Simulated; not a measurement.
# SiO2 (P3_121): Mg_Si, q = +1, part 2 of 2

One charge state (+1) of a substitutional impurity in SiO2 (P3_121), run in a cell of 72 host atoms with 1 Si taken out and 1 Mg put in.

Plane-wave PAW DFT, r2SCAN; relaxation and single points of a defect supercell at fixed charge in a uniform background.

So far: Starting point; Relaxing the atoms, r2SCAN.

### Step 2. Relaxing the atoms, r2SCAN (continued)

Level of this step: plane-wave PAW DFT, r2SCAN; relaxation of all atoms of a defect supercell at fixed charge in a uniform background; PAW set soft_1.

The steps of the relaxation:

| step | energy less that of the first step (eV) | largest force component (eV/Å) |
| --- | --- | --- |
| 1 | 0.0000 | 8.6791 |
| 2 | -3.6639 | 4.7997 |
| 3 | -6.0407 | 1.7642 |
| 4 | -6.5782 | 0.2363 |
| 5 | -6.6085 | 0.2321 |
| 6 | -6.6261 | 0.0984 |
| 7 | -6.6284 | 0.1430 |
| 8 | -6.6287 | 0.1043 |
| 9 | -6.6332 | 0.0513 |
| 10 | -6.6346 | 0.0151 |
| 11 | -6.6346 | 0.0152 |

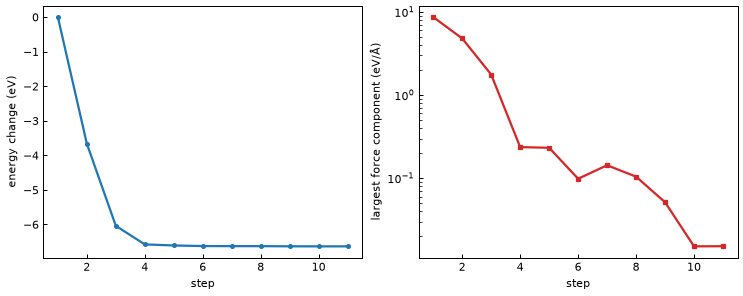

Energy and largest force along the relaxation.

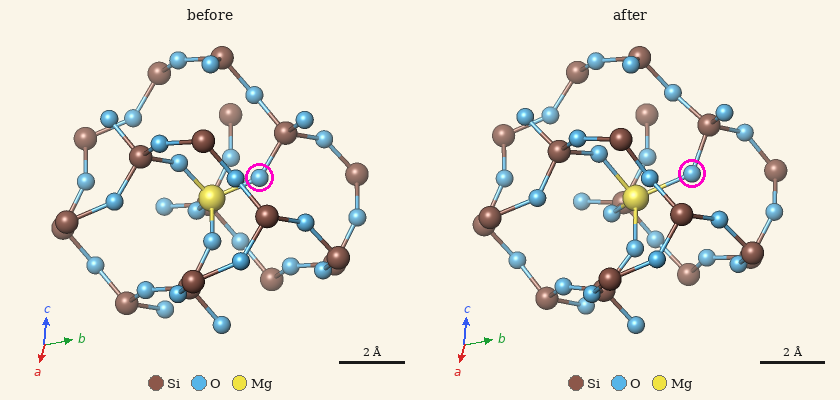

Before and after: the atoms that start within 5 Å of the centre. O14, which moves most, is ringed if it is among them.

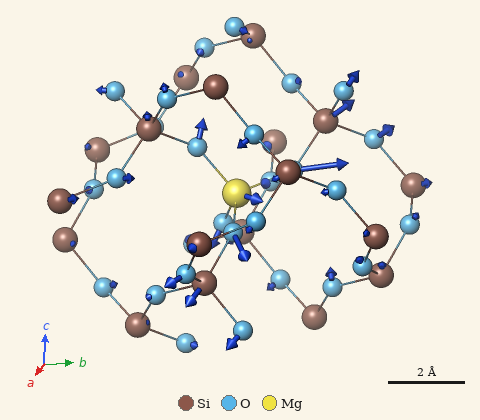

Displacements in the relaxation from the typed sites near the centre, exaggerated, the mean shift taken out; the longest in the cell stands for 0.49 Å.

The atoms that moved most (Å, from the sites as typed, ahead of the random displacement, the mean shift of all atoms taken out):

| atom | dx | dy | dz | length |
| --- | --- | --- | --- | --- |
| O14 | -0.024 | 0.472 | 0.113 | 0.486 |
| O9 | 0.417 | 0.215 | -0.114 | 0.483 |
| Si30 | -0.195 | 0.172 | 0.127 | 0.290 |
| Si38 | 0.245 | -0.084 | -0.125 | 0.288 |
| O40 | 0.199 | -0.122 | -0.060 | 0.241 |
| O34 | -0.203 | 0.114 | 0.060 | 0.241 |
| Mg10 | 0.113 | 0.204 | -0.004 | 0.233 |
| O4 | 0.060 | -0.079 | -0.201 | 0.224 |

The largest force component ends at 0.0152 eV/Å, within the tolerance of 0.02 eV/Å. The energy fell by 6.63 eV, counted from the randomly displaced start.

Neighbours of Mg10 at the end:

| atom | distance (Å) |
| --- | --- |
| O4 | 1.893 |
| O16 | 1.894 |
| O9 | 1.934 |
| O14 | 1.934 |
| Si2 | 3.224 |
| Si12 | 3.229 |
| Si38 | 3.277 |
| Si30 | 3.277 |

### Step 3. Levels and charges at this geometry

The relaxed structure is kept and the sampling changed to a 2×2×2 shifted mesh. This run also reports how far each state near the gap is spread, and the spin density at the nuclei.

The sampling is now a 2×2×2 shifted mesh.

Input file qp1_M3.point/input.yaml:

```yaml
crystal:
  checkpoint: "../qp1_M3.relax.run"
  host: checkpoint
total_charge: 1
basis:
  ecutwfc: 500
  xc_grid: 2
hamiltonian:
  xc: r2scan
  pseudopotentials: { kind: paw, paw: { folder: soft_1 } }
kpoints:
  mp_grid: { grid: [2, 2, 2], shift: [0.5, 0.5, 0.5] }
magnetization:
  spin_polarized: true
  initial_magnetization: 3
  spin_locking: { lock_magnetization: hard }
scf:
  occupations: { method: fermi_dirac, width: 0.01 }
  max_iter: 80
output:
  forces: true
  eigenvalues: true
  charged_corrections:
    epsilon: [2.49, 2.49, 2.52]
    static_epsilon: [4.64, 4.64, 4.86]
    defect_position: [0.265514, 0.265514, 0.5]
  eigenstates: { localisation: true }
  populations: true
  efg: {}
  band_densities: [{ bands: [v1, v1] }, { bands: [c1, c1] }]
  write_density: true
  write_potential: true
  volumetric_format: npy
  elf: true
checkpoint:
  read: "../qp1_M3.relax.run"
  write: "../qp1_M3.point.run"
  compress: false
  write_wavefunctions: false
  write_every: 100000
```

The run is started by

```sh
> dft run input.yaml --threads 8 --pin off --max-ram 15073MiB --backend cpu --events-out ev --progress --plain --runs-dir out
```

Numbers of over 12 decimals in the logs are rounded to 6 here.

What it wrote:

```text
[...]
crystal.checkpoint: the structure is that of <dir>, a `relax` run, at its step 11: its result, under r2scan at a charge of 1 e; 72 atoms read, 0 with a starting moment; crystal.structure_sha256 for this input is
[...]
Crystal: 72 atoms, lattice volume = 908.797 Å³
Basis set: ecut = 500 eV, 23025 PW (Γ), exchange–correlation on 144×144×160 points (8 copies of the dense FFT grid, shifted against one another)
Bands: 268, of which v1, the nominal top of the filled ones, is band 195 counted from 1 (194 counted from 0)
Symmetry: 1 space group operations
[...]
k-points: 4 of 8 (time reversal used)
[...]
Stability of the state it starts from, as read at its close in the collinear treatment: not read, because the mixer in use, unlike msr1, does not test its closes by its own steps (another_mixer); its run was given moments
Starting moments: Σ|m| = 3 μB on 72 of 72 sites; this step starts from the density that it was given
[...]
SCF iter  10: F=-44004.858771 eV  HF=-44004.858771 eV  |F-HF|=2.42e-8  |Δ(HF+E_count)|=   1.07e-7  Δρ=2.70e-6 (↑2.01e-6 ↓2.70e-6)  dr2=8.88e-8  dr2_τ=7.94e-10  dr2_m=3.10e-9  M=3.000 μB ∫|m|=3.368 μB  ethr=2.57e-11  ⟨swp⟩=11.4  Hψ=15205  notcnv=0
SCF 1 converged in 10 iterations: F = -44004.858771 eV  dr2 = 8.88e-8
[...]
this state was not tested for a lower state beside it, because the mixer in use, unlike msr1, does not test its closes by its own steps (another_mixer; see scf.mixing.algorithm and scf.lower_state_search)
SCF converged after 10 iterations
Magnetization: 3.0000 μB (196.0000 up, 193.0000 down)
Absolute magnetization: 3.3681 μB (∫|ρ↑−ρ↓|, with the PAW one-centre terms)
[...]
Per-site moments (μB) at R_I (Å): [(-0.000106919, 0.666637), (-0.00258637, 0.662184), (-8.874591894898663e-5, 0.663844), [... 69 left out ...]
Free energy (F): -44004.858771 eV
[...]
Internal energy: -44004.858771 eV  (E = F + TS)
E sigma→0 (E₀):  -44004.858771 eV
Entropy (-TS):   -0.000000 eV (-0.000 meV/atom)
Fermi energy:    2.401692 (↑ 5.479984, ↓ 2.401692) eV
[...]
--- Forces (eV/Å), atoms counted from 1 ---
  atom   1  Si    -0.00107845    -0.00250427    -0.00785876
  atom   2  Si     0.00900534    -0.00650879    -0.00410838
  [... 1 atom left out ...]
  atom   4  O      0.00103731     0.00033790    -0.00005986
  [... 4 atoms left out ...]
  atom   9  O      0.00355107     0.00406132     0.00315172
  atom  10  Mg     0.00192981    -0.00392837     0.00832767
  [... 1 atom left out ...]
  atom  12  Si    -0.00970134    -0.00454897     0.00017792
  [... 1 atom left out ...]
  atom  14  O      0.00287511     0.00131553    -0.00278267
  [... 1 atom left out ...]
  atom  16  O     -0.00292877     0.01087103    -0.00224339
  [... 13 atoms left out ...]
  atom  30  Si    -0.01015779    -0.00657243     0.00205444
  [... 1 atom left out ...]
  atom  32  O      0.00220965    -0.00027462     0.00355341
  [... 5 atoms left out ...]
  atom  38  Si    -0.00493510    -0.00074267    -0.00533472
  [... 34 atoms left out ...]
  max |Σ_I F_I| component: 9.63e-4 eV/Å
--- PAW observables at the nuclei: V_zz in 10²¹ V/m², potentials from the cell's mean, atoms counted from 1 ---
  [... 2 lines on atoms farther from the defect left out ...]
  atom   2  Si V_zz =    -1.411648   η = 0.1905   by run symmetry: allowed
            electrostatic potential = -1354.365329 V   contact ρ = 12845.645916 e/Å³   contact ρ_s (e/Å³): all electrons -0.201925, valence -0.195567
  [... 2 lines on atoms farther from the defect left out ...]
  atom   4  O  V_zz =    +9.675121   η = 0.8428   by run symmetry: allowed
[...]
atom   9  O  V_zz =   +19.019844   η = 0.5181   by run symmetry: allowed
[...]
atom  10  Mg V_zz =    +0.866453   η = 0.1759   by run symmetry: allowed
[...]
atom  12  Si V_zz =    -1.426247   η = 0.1505   by run symmetry: allowed
[...]
atom  14  O  V_zz =   +19.025920   η = 0.5173   by run symmetry: allowed
[...]
atom  16  O  V_zz =    +9.497304   η = 0.8541   by run symmetry: allowed
[...]
atom  30  Si V_zz =    +2.209642   η = 0.7829   by run symmetry: allowed
[...]
atom  32  O  V_zz =    +8.387479   η = 0.1559   by run symmetry: allowed
[...]
atom  38  Si V_zz =    +2.200493   η = 0.7909   by run symmetry: allowed
[...]
F Makov-Payne    = n/a  (the rows are of the electrons' constant alone; dft place-levels tells what screens the charge)
[...]
--- Band table (eV; the first three rows and the last of 8) ---
[...]
[... further k-points left out ...]
--- Löwdin populations: 72 sites ---
  site symbol       q [e]    m [muB]
     0     Si      2.1919    -0.0011
     1     Si      2.2189    -0.0204
  [... 1 atom left out ...]
     3      O      6.7746     0.4726
  [... 4 atoms left out ...]
     8      O      6.6027     0.7585
     9     Mg      8.3252    -0.0131
  [... 1 atom left out ...]
    11     Si      2.2188    -0.0203
  [... 1 atom left out ...]
    13      O      6.6025     0.7587
  [... 1 atom left out ...]
    15      O      6.7767     0.4692
  [... 13 atoms left out ...]
    29     Si      2.2054    -0.0324
  [... 1 atom left out ...]
    31      O      6.7793     0.0263
  [... 5 atoms left out ...]
    37     Si      2.2055    -0.0324
  [... 34 atoms left out ...]
  spilling = 0.013097 (of n_electrons = 389.000000)
--- Band densities, each state counted as filled ---
  window                                       electrons  max residual (eV)  cut levels
  bands: [v1, v1]                    1.000000 + 1.000000             8.6e-5           0
  bands: [c1, c1]                    1.000000 + 1.000000             5.8e-5           0
```

The job ended after 1.7 min (8 threads of Intel Xeon Platinum 8223CL at 3.00GHz (Skylake/Cascade Lake), shared host; peak memory 10 GiB).

Under r2SCAN at a 2×2×2 shifted mesh the largest force component on this structure is 0.02 eV/Å.

States next to the filling edge at the first k-point, on the run's own zero (eigenstates.tsv). The participation number counts the atoms that a state is spread over, of 72; bands count from 0.

| spin | band | energy (eV) | occupation | participation | largest share on | share |
| --- | --- | --- | --- | --- | --- | --- |
| down | 187 | 1.856 | 1.00 | 25.8 | O59 | 0.09 |
| down | 188 | 1.902 | 1.00 | 33.4 | O36 | 0.06 |
| down | 189 | 1.924 | 1.00 | 34.2 | O70 | 0.06 |
| down | 190 | 1.949 | 1.00 | 34.0 | O44 | 0.06 |
| down | 191 | 1.978 | 1.00 | 31.1 | O63 | 0.07 |
| down | 192 | 2.240 | 1.00 | 5.6 | O16 | 0.29 |
| down | 193 | 2.564 | 0.00 | 6.4 | O14 | 0.29 |
| down | 194 | 2.646 | 0.00 | 4.3 | O9 | 0.37 |
| down | 195 | 2.798 | 0.00 | 4.9 | O4 | 0.30 |
| down | 196 | 9.456 | 0.00 | 67.3 | O34 | 0.02 |
| down | 197 | 10.124 | 0.00 | 51.8 | O40 | 0.04 |
| up | 190 | 1.814 | 1.00 | 32.7 | O33 | 0.07 |
| up | 191 | 1.845 | 1.00 | 25.1 | O59 | 0.09 |
| up | 192 | 1.884 | 1.00 | 32.0 | O31 | 0.06 |
| up | 193 | 1.917 | 1.00 | 34.6 | O25 | 0.05 |
| up | 194 | 1.934 | 1.00 | 28.7 | O68 | 0.08 |
| up | 195 | 1.971 | 1.00 | 28.9 | O63 | 0.08 |
| up | 196 | 9.415 | 0.00 | 66.5 | O14 | 0.02 |
| up | 197 | 10.086 | 0.00 | 51.4 | O40 | 0.04 |
| up | 198 | 10.161 | 0.00 | 54.9 | O67 | 0.03 |
| up | 199 | 10.329 | 0.00 | 60.8 | O26 | 0.03 |
| up | 200 | 10.818 | 0.00 | 53.6 | O15 | 0.03 |

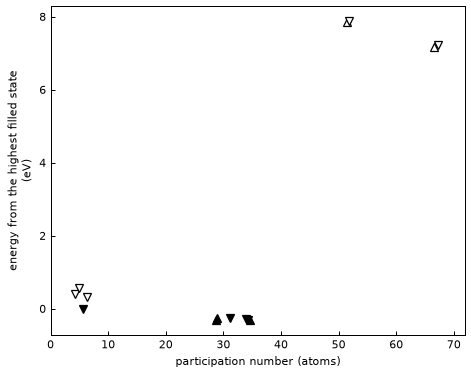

States next to the filling edge at the first k-point: energy against spread. Filled marks are occupied, open marks empty; triangles up and down are the spins.

Under r2SCAN at the first k-point of a 2×2×2 shifted mesh, the highest filled state is spin down, spread over 6 of 72 atoms, and the lowest empty one, 0.32 eV above it, is spin down, spread over 6 of 72 atoms.

Löwdin populations of the atoms near the centre, and their excess over far atoms of the same element, which can also hold differences between inequivalent host sites (the log counts sites from 0):

| atom | distance from the centre (Å) | electrons | excess |
| --- | --- | --- | --- |
| Mg10 | 0.23 | 8.325 | - |
| O16 | 1.75 | 6.777 | -0.008 |
| O4 | 1.76 | 6.775 | -0.010 |
| O9 | 2.07 | 6.603 | -0.182 |
| O14 | 2.08 | 6.602 | -0.182 |
| Si12 | 3.10 | 2.219 | 0.026 |
| Si2 | 3.11 | 2.219 | 0.027 |
| Si38 | 3.34 | 2.205 | 0.013 |

The largest moments in the atoms' spheres: O14 0.55, O9 0.55, O4 0.35, O16 0.34, O42 0.10, O35 0.10 μB.

Contact couplings A = (2/3) μ0 ge μB gN μN ρs / (2S h), for each element's most abundant magnetic isotope:

| atom | isotope | distance from the centre (Å) | contact spin density (e/Å³) | A (MHz) |
| --- | --- | --- | --- | --- |
| O9 | 17O | 2.07 | 0.657 | -19.7 |
| O14 | 17O | 2.08 | 0.655 | -19.6 |
| O4 | 17O | 1.76 | 0.437 | -13.1 |
| O16 | 17O | 1.75 | 0.436 | -13.1 |
| Si30 | 29Si | 3.35 | -0.288 | 12.6 |
| Si38 | 29Si | 3.34 | -0.288 | 12.6 |
| Si2 | 29Si | 3.11 | -0.202 | 8.9 |
| Si12 | 29Si | 3.10 | -0.200 | 8.8 |
| O42 | 17O | 4.15 | 0.171 | -5.1 |
| O35 | 17O | 4.16 | 0.167 | -5.0 |

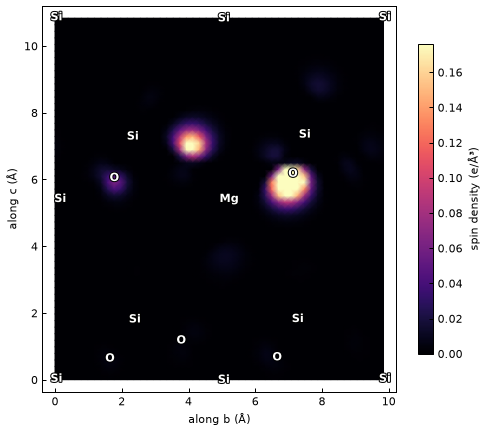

Spin density in the bc plane at fractional x = 0.266, through the centre, with atoms of Si and O and Mg within 0.45 Å of it.

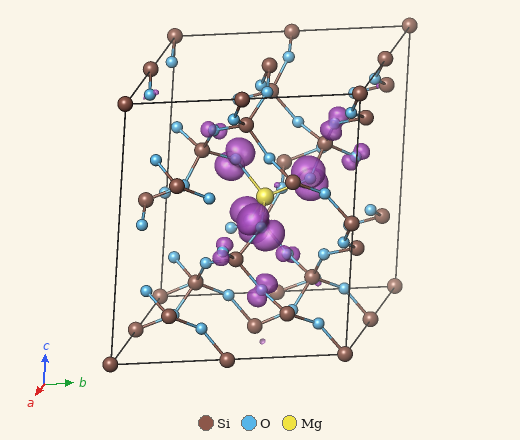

Surface of spin density = 0.057 e/Å³, which holds about 70 % of the integral of its size. Bonds to atoms that aren't drawn are left out.

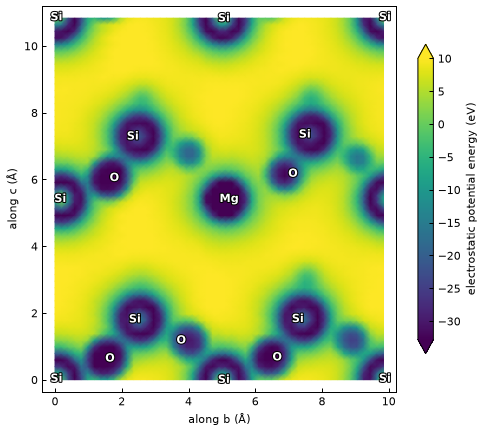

Electrostatic potential energy in the bc plane at fractional x = 0.266, through the centre, with atoms of Si and O and Mg within 0.45 Å of it. With pseudopotentials it is smooth inside the atoms' cores, unlike the true potential.

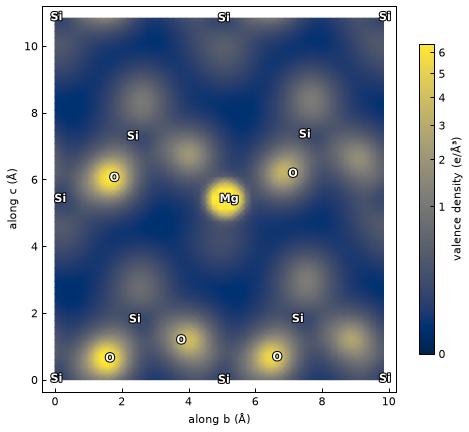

Valence density in the bc plane at fractional x = 0.266, through the centre, with atoms of Si and O and Mg within 0.45 Å of it. It is the smooth field of the valence electrons, not physical close to the nuclei. The colour scale is stretched toward low values.

From the caveats of place-levels on the r2SCAN run of this state at a 2×2×2 shifted mesh, each cut to its opening words:

- charge +1 (3 μB): the far atoms show a dipole or second moment of the defect's charge, for which the correction takes or leaves out 0.059 eV: further moments aren't read, and [...]
- charge +1 (3 μB): its displacements don't fall off away from the defect: farther atoms stand 0.072 Å off the host's places
- charge +1 (3 μB): flagged: stability check not made

### Step 4. What came out

| Property | Result |
| --- | --- |
| charge | +1 |
| total moment | 3.00 μB, locked in the input |
| energy gained in the first finished relaxation of this state as set up | 6.63 eV, from the randomly displaced start |
| largest displacement from the ideal sites | 0.49 Å |
| neighbours of Mg10 | O 1.89, O 1.89, O 1.93, O 1.93, Si 3.22, Si 3.23, Si 3.28, Si 3.28 Å |
| correction by place-levels, image charge and alignment (r2SCAN) | 0.30 eV |
| move of Mg10 off its site | 0.23 Å |
| highest filled state at the first k-point | spin down, spread over 6 of 72 atoms |
| lowest empty state at the first k-point | 0.32 eV above it, spin down, spread over 6 of 72 atoms |
| largest moment in an atom's sphere | 0.55 μB on O14; 1 other comes within a tenth of that |
| largest contact hyperfine coupling | -19.7 MHz (17O, O9) |

What this shows: At charge +1 the cell relaxes by 6.63 eV from its start (a figure that depends in part on that start) in its first finished relaxation; after the last one (r2SCAN) atoms stand up to 0.49 Å from the ideal sites; at the first k-point the highest filled state is spread over 6 of 72 atoms and the lowest empty one lies 0.32 eV above it. place-levels (r2SCAN) holds charge +1 at 3 μB (lowest) and 1 μB (0.01 eV over the lowest), and puts (+1/0) at 0.22 eV above the valence top, with a gap of 6.60 eV. The energy fell by 6.635 eV from the randomly displaced start; against the sites as typed, O14 ends farthest off, by 0.49 Å, once the mean shift is taken out. Against a neutral run at the same places, place-levels reads the difference in charge as narrow (1.61 Å where it is widest against the cell, wide from 1.88 Å); the carrier so read can be that of either run. What this leaves open: r2SCAN makes the gap too small and tends to spread out bound carriers.

[Logs are printed without paths, hosts, clocks, repeated set-up lines and the standing remarks that a program may print on its own settings, such as how far it seeks lower states.]

[Hosts, paths, dates, database ids (printed as entryN), source tags and the programs' standing remarks are cut or masked in the printed files.]

[A defect's name tells the site on which it was built; relaxed atoms can leave that site.]

[For some hosts the program warned that the k-mesh of the response run may be too coarse for force constants and the static dielectric constant; such warnings are not shown here.]
